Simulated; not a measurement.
Single-point calculation, with input and output: C₄H₉B

- system: C₄H₉B
- method: RHF-CCSD(T), frozen core/def2-TZVPP

The geometry comes from this level: PBE0-D4/def2-TZVP.

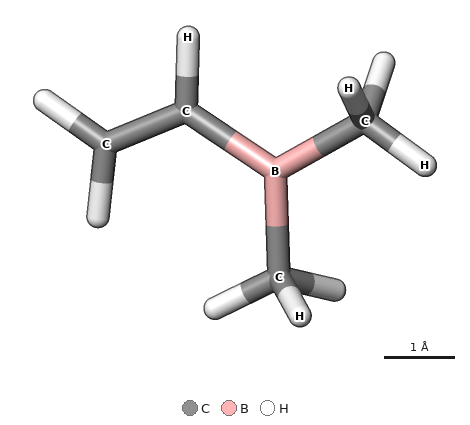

Figure 1. The structure (stick view, seen at a tilt). Bond lengths as drawn: B–C 1.56 to 1.57 Å, C–C 1.33 Å and C–H 1.09 to 1.10 Å.

**Input file**
```yaml
crystal:
  periodic: [false, false, false]
  atoms:
    - {symbol: C, position_ang: [-2.208707, -0.327416, 0.127694]}
    - {symbol: C, position_ang: [-1.184422, 0.250678, -0.503018]}
    - {symbol: B, position_ang: [0.307126, 0.092650, -0.079668]}
    - {symbol: C, position_ang: [0.747263, -0.769872, 1.152194]}
    - {symbol: C, position_ang: [1.392194, 0.834970, -0.937843]}
    - {symbol: H, position_ang: [-2.054968, -0.958347, 0.998292]}
    - {symbol: H, position_ang: [-3.239852, -0.200764, -0.191027]}
    - {symbol: H, position_ang: [-1.425445, 0.869073, -1.368989]}
    - {symbol: H, position_ang: [1.316823, -0.141342, 1.848115]}
    - {symbol: H, position_ang: [1.459231, -1.536156, 0.821201]}
    - {symbol: H, position_ang: [-0.046919, -1.264132, 1.713668]}
    - {symbol: H, position_ang: [2.422405, 0.699993, -0.602969]}
    - {symbol: H, position_ang: [1.325719, 0.510731, -1.984263]}
    - {symbol: H, position_ang: [1.176755, 1.910734, -0.964388]}
basis:
  gaussian: {orbitals: def2-TZVPP}
correlation: {method: ccsd_t}
output: {orbitals: {seedname: orbitals}}
```

Run on 4 threads of Arm Neoverse V2, 23 GiB of memory available, shared host.

Run as:
```bash
dft run in.yaml --threads 4 --pin off --events-out ev --progress --plain --max-ram 10444MiB
```

**The program's output**
```
Functional definition: HF
  name "HF"
  cite "Fock, Z. Phys. 61, 126 (1930) doi:10.1007/BF01340294"
  parent pbe
  exchange = exact_x
  correlation = 0
1630 factors; integrals over basis functions are off by at most 1.0e-3 eV
mean field evaluation 1: about -4932.9609 eV, gradient 4.1e1 eV
mean field evaluation 2: about -4933.1447 eV, gradient 4.1e1 eV
mean field evaluation 4: about -4937.6922 eV, gradient 3.7e0 eV
mean field evaluation 8: about -4937.7496 eV, gradient 2.3e-1 eV
mean field evaluation 16: about -4936.9065 eV, gradient 1.6e1 eV
mean field -4937.74990142 eV, -181.4589619500 hartree, gradient 1.7e-6 eV, S^2 0.000000; 0 other end points of the search recorded, 0 dependent functions left out
5 core orbitals not correlated: weight in the atoms' cores, before any rotation towards them, 1.000 or more for the frozen orbitals, at most 0.000 for the correlated occupied ones
reference -4937.74990142 eV, -181.4589619500 hartree; 14, 14 occupied and 262, 262 virtual orbitals, 1630 factors
second order -21.16504237 eV of doubles, -0.00000000 eV of singles
cycle   1  -22.02626895 eV  change   -8.6e-1 eV  update   9.2e-2
cycle   2  -22.55674960 eV  change   -5.3e-1 eV  update   2.8e-2
cycle   3  -22.64462035 eV  change   -8.8e-2 eV  update   1.2e-2
cycle   4  -22.64014047 eV  change    4.5e-3 eV  update   3.1e-3
cycle   5  -22.64017831 eV  change   -3.8e-5 eV  update   1.1e-3
cycle   6  -22.64020380 eV  change   -2.5e-5 eV  update   3.4e-4
cycle   7  -22.64014692 eV  change    5.7e-5 eV  update   1.1e-4
cycle   8  -22.64017550 eV  change   -2.9e-5 eV  update   5.0e-5
cycle   9  -22.64017714 eV  change   -1.6e-6 eV  update   1.8e-5
```

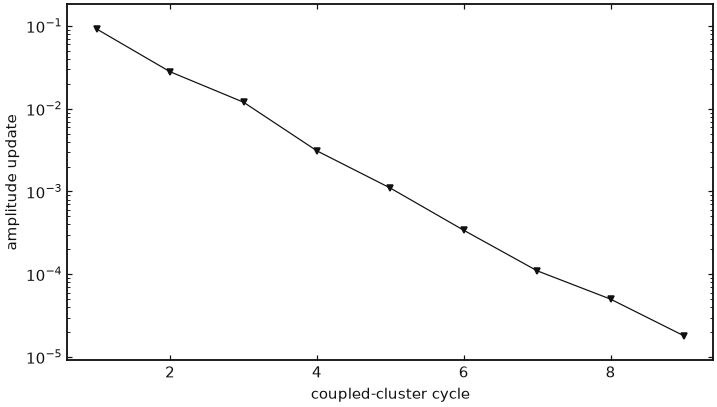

Figure 2. Convergence of the coupled-cluster equations: amplitude update against the coupled-cluster cycle. The residual falls at every step.

```
perturbative correction -0.94255777 eV, -0.0346383591 hartree
Total energy: -4961.33263633 eV, -182.3256114730 hartree
```

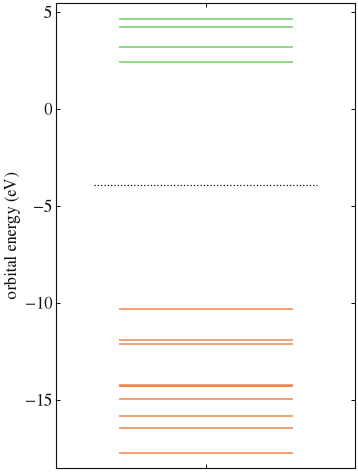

Figure 3. Orbital energies near the frontier; the dotted line parts filled from empty levels, and levels within 0.02 eV of each other stand side by side. Highest filled −10.31 eV, lowest empty 2.43 eV, 12.74 eV apart.

**Summary**

- outcome: converged
- total energy: −4961.3326 eV
- mean-field energy: −4937.7499 eV
- CCSD correlation: −22.6402 eV
- (T) correction: −0.9426 eV
- T1 diagnostic: 0.010
- SCF solution under orbital rotations: stable
- HOMO: −10.31 eV
- LUMO: 2.43 eV
- wall time: 3.7 min (CPU time 15 min)
- peak memory: 8.4 GiB
